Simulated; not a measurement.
# C₄H₉FO: single points with varied inputs

Aim: run C₄H₉FO under a spread of inputs, and see what each costs and gives.

Method: the settings change from run to run; program: unnamed code, Gaussian basis.

## 1. The relaxed structure

The structure was relaxed beforehand with PBE0-D4 in a triple-zeta def2 set.

15 atoms, charge 0, spin multiplicity 1.

Atoms are counted from 1 here; the program's logs count them from 0.

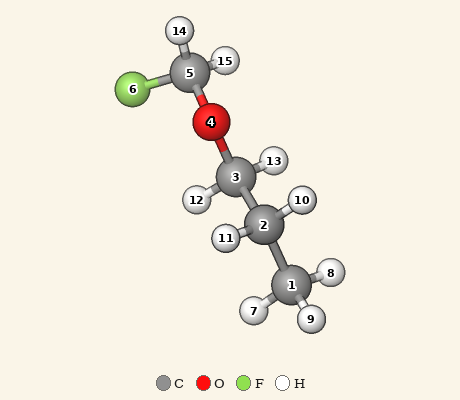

The structure; carbon grey, oxygen red, fluorine green, hydrogen white; atoms are numbered from 1 in the order of the file.

## 2. RPBE/6-31G*

Options: charge +1, multiplicity 2, atoms shaken by 0.03 Å, finite nuclei, D4 dispersion, high accuracy.

Input file in.yaml:

```yaml
crystal:
  periodic: [false, false, false]
  atoms:
    - {symbol: C, position_ang: [-0.853081, -2.008953, -0.664156]}
    - {symbol: C, position_ang: [0.005891, -1.152866, 0.328102]}
    - {symbol: C, position_ang: [-0.094346, 0.313625, -0.082262]}
    - {symbol: O, position_ang: [0.794094, 1.008840, 0.838415]}
    - {symbol: C, position_ang: [0.915637, 2.312612, 0.543027]}
    - {symbol: F, position_ang: [-0.260508, 2.970696, 0.756887]}
    - {symbol: H, position_ang: [-1.949729, -1.708776, -0.634057]}
    - {symbol: H, position_ang: [-0.470717, -1.917159, -1.738679]}
    - {symbol: H, position_ang: [-0.894048, -3.088438, -0.426627]}
    - {symbol: H, position_ang: [0.991388, -1.503156, 0.266147]}
    - {symbol: H, position_ang: [-0.361763, -1.319890, 1.276717]}
    - {symbol: H, position_ang: [-1.061901, 0.658707, -0.003265]}
    - {symbol: H, position_ang: [0.339463, 0.394575, -1.110963]}
    - {symbol: H, position_ang: [1.684614, 2.725432, 1.191972]}
    - {symbol: H, position_ang: [1.214923, 2.408640, -0.568644]}
basis:
  gaussian: {orbitals: "6-31G*", nuclear_model: gaussian}
total_charge: 1
magnetization: {spin_polarized: true, initial_magnetization: 1}
hamiltonian: {xc: {name: RPBE}, dispersion: d4}
accuracy: high
output: {forces: true}
```

Started as:

```
> dft run in.yaml --threads 4 --pin off --events-out ev --progress --plain --max-ram 11315MiB
```

What it wrote, shortened:

```text
Functional definition: RPBE
  name "RPBE"
  cite "Hammer, Hansen & Nørskov, Phys. Rev. B 59, 7413 (1999) doi:10.1103/PhysRevB.59.7413"
  cite "Perdew, Burke & Ernzerhof, Phys. Rev. Lett. 77, 3865 (1996) doi:10.1103/PhysRevLett.77.3865"
[...]
2630 factors; integrals over basis functions are off by at most 8.2e-9 eV
[...]
mean field -9047.72406769 eV, -332.4977267199 hartree, gradient 1.8e-8 eV, S^2 0.751526; 8 other end points of the search recorded, 0 dependent functions left out
[...]
reference -9047.72407026 eV, -332.4977268143 hartree; 25, 24 occupied and 83, 84 virtual orbitals, 2630 factors
Total energy: -9048.60025814 eV, -332.5299261251 hartree
Atom 0 at    -0.853081    -2.008953    -0.664156 Å, force    -0.034620     1.024558    -1.070327 eV/Å
Atom 1 at     0.005891    -1.152866     0.328102 Å, force    -2.389493    -0.315011    -3.098983 eV/Å
Atom 2 at    -0.094346     0.313625    -0.082262 Å, force     3.031007    -2.831346     0.344747 eV/Å
Atom 3 at     0.794094     1.008840     0.838415 Å, force     0.076359    -1.534744    -0.655818 eV/Å
Atom 4 at     0.915637     2.312612     0.543027 Å, force     0.339481     1.966413    -0.498038 eV/Å
Atom 5 at    -0.260508     2.970696     0.756887 Å, force    -0.276404     0.273987    -0.443672 eV/Å
Atom 6 at    -1.949729    -1.708776    -0.634057 Å, force     0.632882    -0.242283    -0.135946 eV/Å
Atom 7 at    -0.470717    -1.917159    -1.738679 Å, force    -0.499986    -0.019794     1.089440 eV/Å
Atom 8 at    -0.894048    -3.088438    -0.426627 Å, force     0.201582    -0.112200     0.367605 eV/Å
Atom 9 at     0.991388    -1.503156     0.266147 Å, force     2.249301    -0.402572     0.034493 eV/Å
Atom 10 at    -0.361763    -1.319890     1.276717 Å, force    -0.830038    -0.332477     2.739674 eV/Å
Atom 11 at    -1.061901     0.658707    -0.003265 Å, force    -2.718047     1.136753     0.039049 eV/Å
Atom 12 at     0.339463     0.394575    -1.110963 Å, force    -0.310673     0.690964     0.198772 eV/Å
Atom 13 at     1.684614     2.725432     1.191972 Å, force     0.535159     0.499998     0.273768 eV/Å
Atom 14 at     1.214923     2.408640    -0.568644 Å, force    -0.006509     0.197754     0.815236 eV/Å
Dipole moment:     0.241816    -0.070985    -0.293951 e Å
```

Wall time 16 s (4 threads of Arm Neoverse V1, shared host); peak memory 0.45 GiB.

Largest force 4.162 eV/Å, ⟨S²⟩ 0.752.

## 3. BHLYP/def2-mTZVPP

This run has charge +1, multiplicity 2, density fitting with cc-pVTZ-jkfit.

Input file in.yaml:

```yaml
crystal:
  periodic: [false, false, false]
  atoms:
    - {symbol: C, position_ang: [-0.869545, -2.033264, -0.660771]}
    - {symbol: C, position_ang: [-0.013292, -1.199763, 0.276412]}
    - {symbol: C, position_ang: [-0.048445, 0.264307, -0.085049]}
    - {symbol: O, position_ang: [0.768830, 0.980995, 0.828307]}
    - {symbol: C, position_ang: [0.914284, 2.302196, 0.534418]}
    - {symbol: F, position_ang: [-0.257612, 3.003009, 0.763108]}
    - {symbol: H, position_ang: [-1.914920, -1.713949, -0.634521]}
    - {symbol: H, position_ang: [-0.524566, -1.951789, -1.695258]}
    - {symbol: H, position_ang: [-0.839779, -3.088893, -0.385357]}
    - {symbol: H, position_ang: [1.025056, -1.543943, 0.253509]}
    - {symbol: H, position_ang: [-0.358619, -1.311886, 1.308337]}
    - {symbol: H, position_ang: [-1.074766, 0.646928, -0.044422]}
    - {symbol: H, position_ang: [0.327353, 0.420580, -1.107409]}
    - {symbol: H, position_ang: [1.677200, 2.708976, 1.200535]}
    - {symbol: H, position_ang: [1.166824, 2.465998, -0.522638]}
basis:
  gaussian: {orbitals: def2-mTZVPP, fitting: {mean_field: cc-pVTZ-jkfit}}
total_charge: 1
magnetization: {spin_polarized: true, initial_magnetization: 1}
hamiltonian: {xc: {name: BHLYP}}
output: {forces: true}
```

Launched as before.

What it wrote, shortened:

```text
Functional definition: BHLYP
  name "BHLYP"
  cite "Becke, J. Chem. Phys. 98, 1372 (1993) doi:10.1063/1.464304"
  cite "Becke, Phys. Rev. A 38, 3098 (1988) doi:10.1103/PhysRevA.38.3098"
  cite "Lee, Yang & Parr, Phys. Rev. B 37, 785 (1988) doi:10.1103/PhysRevB.37.785"
[...]
744 factors; integrals over basis functions are off by at most 2.2e-1 eV
[...]
mean field -9046.57333511 eV, -332.4554380778 hartree, gradient 3.9e-5 eV, S^2 0.758133; 2 other end points of the search recorded, 0 dependent functions left out
[...]
reference -9046.57350233 eV, -332.4554442229 hartree; 25, 24 occupied and 144, 145 virtual orbitals, 744 factors
Total energy: -9046.57350233 eV, -332.4554442229 hartree
Atom 0 at    -0.869545    -2.033264    -0.660771 Å, force    -0.305645     0.005698    -0.397695 eV/Å
Atom 1 at    -0.013292    -1.199763     0.276412 Å, force     0.188729    -0.300094     0.535306 eV/Å
[...]
Atom 5 at    -0.257612     3.003009     0.763108 Å, force     0.991709    -1.487621    -0.235421 eV/Å
Atom 6 at    -1.914920    -1.713949    -0.634521 Å, force     0.242064    -0.123785     0.017697 eV/Å
Atom 7 at    -0.524566    -1.951789    -1.695258 Å, force    -0.069418    -0.071797     0.250351 eV/Å
Atom 8 at    -0.839779    -3.088893    -0.385357 Å, force     0.062407     0.358433    -0.012279 eV/Å
Atom 9 at     1.025056    -1.543943     0.253509 Å, force    -0.240687     0.112560    -0.024113 eV/Å
Atom 10 at    -0.358619    -1.311886     1.308337 Å, force     0.060617     0.008659    -0.259902 eV/Å
Atom 11 at    -1.074766     0.646928    -0.044422 Å, force     0.016410     0.561982     0.034805 eV/Å
Atom 12 at     0.327353     0.420580    -1.107409 Å, force     0.043307     0.585201     0.207427 eV/Å
Atom 13 at     1.677200     2.708976     1.200535 Å, force    -0.277176    -0.211239    -0.205745 eV/Å
Atom 14 at     1.166824     2.465998    -0.522638 Å, force     0.056073    -0.514100     0.353838 eV/Å
Dipole moment:     0.432165     0.101597    -0.233098 e Å
```

It took 4.4 s on 4 threads of Arm Neoverse V1, shared host; peak memory 0.4 GiB.

Largest force 4.756 eV/Å, ⟨S²⟩ 0.758.

## 4. LC-wPBE/def2-mTZVPP

Options: charge -1, multiplicity 2, finite nuclei, high accuracy.

in.yaml, as its differences from that of step 3:

```diff
@@ -19,6 +19,7 @@
 basis:
-  gaussian: {orbitals: def2-mTZVPP, fitting: {mean_field: cc-pVTZ-jkfit}}
-total_charge: 1
+  gaussian: {orbitals: def2-mTZVPP, nuclear_model: gaussian}
+total_charge: -1
 magnetization: {spin_polarized: true, initial_magnetization: 1}
-hamiltonian: {xc: {name: BHLYP}}
+hamiltonian: {xc: {name: LC-wPBE}}
+accuracy: high
 output: {forces: true}
```

Launched as before.

What it wrote, shortened:

```text
Functional definition: LC-wPBE
  name "LC-wPBE"
  cite "Vydrov & Scuseria, J. Chem. Phys. 125, 234109 (2006) doi:10.1063/1.2409292"
  cite "Heyd & Scuseria, J. Chem. Phys. 120, 7274 (2004) doi:10.1063/1.1668634"
  cite "Ernzerhof & Perdew, J. Chem. Phys. 109, 3313 (1998) doi:10.1063/1.476928"
  cite "Perdew, Burke & Ernzerhof, Phys. Rev. Lett. 77, 3865 (1996) doi:10.1103/PhysRevLett.77.3865"
  parent pbe
[...]
3832 factors; integrals over basis functions are off by at most 2.3e-8 eV
775 factors; integrals over basis functions are off by at most 2.6e-9 eV
[...]
mean field -9052.22149899 eV, -332.6630042719 hartree, gradient 2.7e-8 eV, S^2 0.752369; 6 other end points of the search recorded, 0 dependent functions left out
[...]
reference -9052.22149899 eV, -332.6630042719 hartree; 26, 25 occupied and 143, 144 virtual orbitals, 3832 factors
[...]
Atom 5 at    -0.257612     3.003009     0.763108 Å, force    -3.266657     0.866539     0.974156 eV/Å
Atom 6 at    -1.914920    -1.713949    -0.634521 Å, force     0.078270     0.026938     0.002161 eV/Å
Atom 7 at    -0.524566    -1.951789    -1.695258 Å, force     0.001829     0.058916     0.041349 eV/Å
Atom 8 at    -0.839779    -3.088893    -0.385357 Å, force    -0.011506    -0.280844     0.046221 eV/Å
Atom 9 at     1.025056    -1.543943     0.253509 Å, force     0.049123     0.041981    -0.020846 eV/Å
Atom 10 at    -0.358619    -1.311886     1.308337 Å, force     0.021025    -0.150688     0.045704 eV/Å
Atom 11 at    -1.074766     0.646928    -0.044422 Å, force    -0.054435    -0.110513     0.139818 eV/Å
Atom 12 at     0.327353     0.420580    -1.107409 Å, force     0.541408     0.216911    -0.189768 eV/Å
Atom 13 at     1.677200     2.708976     1.200535 Å, force     0.052595     0.015306    -0.253656 eV/Å
Atom 14 at     1.166824     2.465998    -0.522638 Å, force     0.275626    -0.213378     0.071030 eV/Å
Dipole moment:    -0.638282    -0.718000    -0.115869 e Å
```

It took 28 s on 4 threads of Arm Neoverse V1, shared host; peak memory 1.1 GiB.

Largest force 4.098 eV/Å, ⟨S²⟩ 0.752.

## 5. r2SCANh/def2-SVPD

This run has atoms shaken by 0.03 Å, high accuracy.

Input file in.yaml:

```yaml
crystal:
  periodic: [false, false, false]
  atoms:
    - {symbol: C, position_ang: [-0.914223, -2.026236, -0.633075]}
    - {symbol: C, position_ang: [-0.020873, -1.189647, 0.275118]}
    - {symbol: C, position_ang: [-0.064183, 0.293162, -0.047271]}
    - {symbol: O, position_ang: [0.733554, 0.953088, 0.775980]}
    - {symbol: C, position_ang: [0.914604, 2.278395, 0.543860]}
    - {symbol: F, position_ang: [-0.324033, 3.019166, 0.771619]}
    - {symbol: H, position_ang: [-1.993620, -1.695439, -0.622952]}
    - {symbol: H, position_ang: [-0.487804, -1.964267, -1.685458]}
    - {symbol: H, position_ang: [-0.856458, -3.083787, -0.384516]}
    - {symbol: H, position_ang: [1.001925, -1.536053, 0.231364]}
    - {symbol: H, position_ang: [-0.416723, -1.350197, 1.327936]}
    - {symbol: H, position_ang: [-1.089623, 0.649411, -0.029842]}
    - {symbol: H, position_ang: [0.334102, 0.430845, -1.167773]}
    - {symbol: H, position_ang: [1.698643, 2.744179, 1.189258]}
    - {symbol: H, position_ang: [1.152186, 2.504363, -0.501307]}
basis:
  gaussian: {orbitals: def2-SVPD}
hamiltonian: {xc: {name: r2SCANh}}
accuracy: high
output: {forces: true}
```

Same command.

What it wrote, shortened:

```text
Functional definition: r2SCANh
  name "r2SCANh"
  cite "Bursch, Neugebauer, Ehlert & Grimme, J. Chem. Phys. 156, 134105 (2022) doi:10.1063/5.0086040"
  cite "Furness, Kaplan, Ning, Perdew & Sun, J. Phys. Chem. Lett. 11, 8208 (2020) doi:10.1021/acs.jpclett.0c02405"
  cite "Furness, Kaplan, Ning, Perdew & Sun, J. Phys. Chem. Lett. 11, 9248 (2020) doi:10.1021/acs.jpclett.0c03077"
  parent r2scan
[...]
4041 factors; integrals over basis functions are off by at most 3.5e-9 eV
[...]
mean field -9046.63331571 eV, -332.4576423240 hartree, gradient 8.6e-8 eV, S^2 0.000000; 0 other end points of the search recorded, 0 dependent functions left out
[...]
reference -9046.63331677 eV, -332.4576423630 hartree; 25, 25 occupied and 173, 173 virtual orbitals, 4041 factors
Total energy: -9046.63331677 eV, -332.4576423630 hartree
[...]
Atom 5 at    -0.324033     3.019166     0.771619 Å, force     1.385088    -0.877708    -0.067057 eV/Å
Atom 6 at    -1.993620    -1.695439    -0.622952 Å, force     0.989538    -0.261999    -0.073474 eV/Å
Atom 7 at    -0.487804    -1.964267    -1.685458 Å, force    -0.793335     0.036489     0.815899 eV/Å
Atom 8 at    -0.856458    -3.083787    -0.384516 Å, force    -0.131764    -0.244652     0.278935 eV/Å
Atom 9 at     1.001925    -1.536053     0.231364 Å, force     0.552025    -0.211696     0.080075 eV/Å
Atom 10 at    -0.416723    -1.350197     1.327936 Å, force     0.691139     0.346241    -0.778593 eV/Å
Atom 11 at    -1.089623     0.649411    -0.029842 Å, force    -0.539595     0.284674     0.022131 eV/Å
Atom 12 at     0.334102     0.430845    -1.167773 Å, force    -0.864158    -0.207664     1.715414 eV/Å
Atom 13 at     1.698643     2.744179     1.189258 Å, force    -0.708563    -0.683194     0.000036 eV/Å
Atom 14 at     1.152186     2.504363    -0.501307 Å, force    -0.082269    -0.173010    -0.342685 eV/Å
Dipole moment:     0.244535    -0.227446    -0.209020 e Å
```

It took 20 s on 4 threads of Arm Neoverse V1, shared host; peak memory 1.4 GiB.

Largest force 4.824 eV/Å, dipole 1.89 D.

## 6. wB97M-V/pcseg-2

Options: unrestricted orbitals, atoms shaken by 0.15 Å, high accuracy.

Input file in.yaml:

```yaml
crystal:
  periodic: [false, false, false]
  atoms:
    - {symbol: C, position_ang: [-0.836364, -1.951561, -0.719741]}
    - {symbol: C, position_ang: [-0.039795, -1.224634, 0.246404]}
    - {symbol: C, position_ang: [-0.184511, 0.363775, -0.394495]}
    - {symbol: O, position_ang: [0.528590, 0.980348, 0.863675]}
    - {symbol: C, position_ang: [0.951182, 2.478402, 0.573420]}
    - {symbol: F, position_ang: [0.046961, 2.822951, 0.636992]}
    - {symbol: H, position_ang: [-1.813159, -1.647984, -0.657630]}
    - {symbol: H, position_ang: [-0.521056, -1.987467, -1.622996]}
    - {symbol: H, position_ang: [-0.551021, -3.074394, -0.516782]}
    - {symbol: H, position_ang: [1.399276, -1.695397, 0.052661]}
    - {symbol: H, position_ang: [-0.365065, -1.259943, 1.431984]}
    - {symbol: H, position_ang: [-1.148409, 0.775186, 0.118689]}
    - {symbol: H, position_ang: [0.483178, 0.288245, -0.973924]}
    - {symbol: H, position_ang: [1.490684, 2.525323, 1.083262]}
    - {symbol: H, position_ang: [1.051847, 2.552419, -0.385818]}
basis:
  gaussian: {orbitals: pcseg-2}
magnetization: {spin_polarized: true, initial_magnetization: 0}
hamiltonian: {xc: {name: wB97M-V}}
accuracy: high
```

The command is unchanged.

What it wrote, shortened:

```text
Functional definition: wB97M-V
  name "wB97M-V"
  cite "Mardirossian & Head-Gordon, J. Chem. Phys. 144, 214110 (2016) doi:10.1063/1.4952647"
  cite "Becke, J. Chem. Phys. 107, 8554 (1997) doi:10.1063/1.475007"
  cite "Vydrov & Van Voorhis, J. Chem. Phys. 133, 244103 (2010) doi:10.1063/1.3521275"
  # Of w^i u^j: cxij and so on, Table III.
[...]
  gx(w, u) = 1 - cx + cx01*u + cx10*w
  gss(w, u) = css00 + css04*u^4 + css10*w + css20*w^2 + css43*w^4*u^3
  gos(w, u) = cos00 + cos10*w + (cos20 + cos21*u)*w^2 + (cos60 + cos61*u)*w^6
[...]
      + integral(e_c_pw_mod_opposite_spin*gos(b97_w_opposite, b97_u_opposite)) + vv10(b, c)
5783 factors; integrals over basis functions are off by at most 2.4e-8 eV
565 factors; integrals over basis functions are off by at most 2.1e-9 eV
[...]
mean field -9038.24405626 eV, -332.1493427255 hartree, gradient 1.9e-8 eV, S^2 0.000000; 0 other end points of the search recorded, 0 dependent functions left out
reference -9038.24406278 eV, -332.1493429654 hartree; 25, 25 occupied and 281, 281 virtual orbitals, 5783 factors
Total energy: -9038.24406278 eV, -332.1493429654 hartree
```

It took 1.9 min on 4 threads of Arm Neoverse V1, shared host; peak memory 4.6 GiB.

⟨S²⟩ 0.000.

## 7. wB97X-V/cc-pVDZ

This run has charge +1, multiplicity 2, restricted open-shell orbitals, atoms shaken by 0.08 Å, high accuracy.

Input file in.yaml:

```yaml
crystal:
  periodic: [false, false, false]
  atoms:
    - {symbol: C, position_ang: [-0.931018, -1.984589, -0.703214]}
    - {symbol: C, position_ang: [-0.096969, -1.177087, 0.411375]}
    - {symbol: C, position_ang: [-0.259458, 0.209567, -0.038379]}
    - {symbol: O, position_ang: [0.756556, 0.968302, 0.904123]}
    - {symbol: C, position_ang: [0.938898, 2.309351, 0.575180]}
    - {symbol: F, position_ang: [-0.421501, 3.099315, 0.669021]}
    - {symbol: H, position_ang: [-1.901468, -1.854156, -0.690028]}
    - {symbol: H, position_ang: [-0.507629, -1.956655, -1.699344]}
    - {symbol: H, position_ang: [-0.958090, -3.162756, -0.414861]}
    - {symbol: H, position_ang: [0.938718, -1.421200, 0.337581]}
    - {symbol: H, position_ang: [-0.219869, -1.330782, 1.303351]}
    - {symbol: H, position_ang: [-0.992423, 0.568456, -0.047485]}
    - {symbol: H, position_ang: [0.461465, 0.499468, -1.085149]}
    - {symbol: H, position_ang: [1.681273, 2.767085, 1.198508]}
    - {symbol: H, position_ang: [1.102703, 2.474640, -0.611048]}
basis:
  gaussian: {orbitals: cc-pVDZ}
total_charge: 1
magnetization: {spin_polarized: false, initial_magnetization: 1}
hamiltonian: {xc: {name: wB97X-V}}
accuracy: high
output: {forces: true}
```

Same command.

What it wrote, shortened:

```text
Functional definition: wB97X-V
  name "wB97X-V"
  cite "Mardirossian & Head-Gordon, Phys. Chem. Chem. Phys. 16, 9904 (2014) doi:10.1039/C3CP54374A"
  cite "Becke, J. Chem. Phys. 107, 8554 (1997) doi:10.1063/1.475007"
  cite "Vydrov & Van Voorhis, J. Chem. Phys. 133, 244103 (2010) doi:10.1063/1.3521275"
[...]
      + integral(e_c_pw_opposite_spin*poly(b97_u_opposite, cos0, cos1)) + vv10(b, c)
3151 factors; integrals over basis functions are off by at most 2.1e-8 eV
482 factors; integrals over basis functions are off by at most 2.4e-9 eV
[...]
mean field -9039.90470142 eV, -332.2103703097 hartree, gradient 9.8e-8 eV, S^2 0.750000; 2 other end points of the search recorded, 0 dependent functions left out
[...]
reference -9039.90470125 eV, -332.2103703033 hartree; 25, 24 occupied and 104, 105 virtual orbitals, 3151 factors
Total energy: -9039.90470125 eV, -332.2103703033 hartree
[...]
Atom 5 at    -0.421501     3.099315     0.669021 Å, force     3.741890    -2.695391     0.008233 eV/Å
Atom 6 at    -1.901468    -1.854156    -0.690028 Å, force    -5.782066     1.773847    -0.031130 eV/Å
Atom 7 at    -0.507629    -1.956655    -1.699344 Å, force     0.310581     0.368753    -0.426628 eV/Å
Atom 8 at    -0.958090    -3.162756    -0.414861 Å, force     0.674605     2.502690    -0.510451 eV/Å
Atom 9 at     0.938718    -1.421200     0.337581 Å, force     1.324077    -0.429009    -0.697631 eV/Å
Atom 10 at    -0.219869    -1.330782     1.303351 Å, force    -3.074024    -1.817594    10.723932 eV/Å
Atom 11 at    -0.992423     0.568456    -0.047485 Å, force   -21.069513    10.829311    -0.154036 eV/Å
Atom 12 at     0.461465     0.499468    -1.085149 Å, force    -2.342406    -1.081340     2.654928 eV/Å
Atom 13 at     1.681273     2.767085     1.198508 Å, force     0.463966     0.503617     0.765611 eV/Å
Atom 14 at     1.102703     2.474640    -0.611048 Å, force     0.157859    -0.655490     2.518195 eV/Å
Dipole moment:     0.548343     0.005125    -0.254888 e Å
```

Wall time 71 s (4 threads of Arm Neoverse V1, shared host); peak memory 1.2 GiB.

Largest force 26.070 eV/Å.

[end of part 1 of 2]
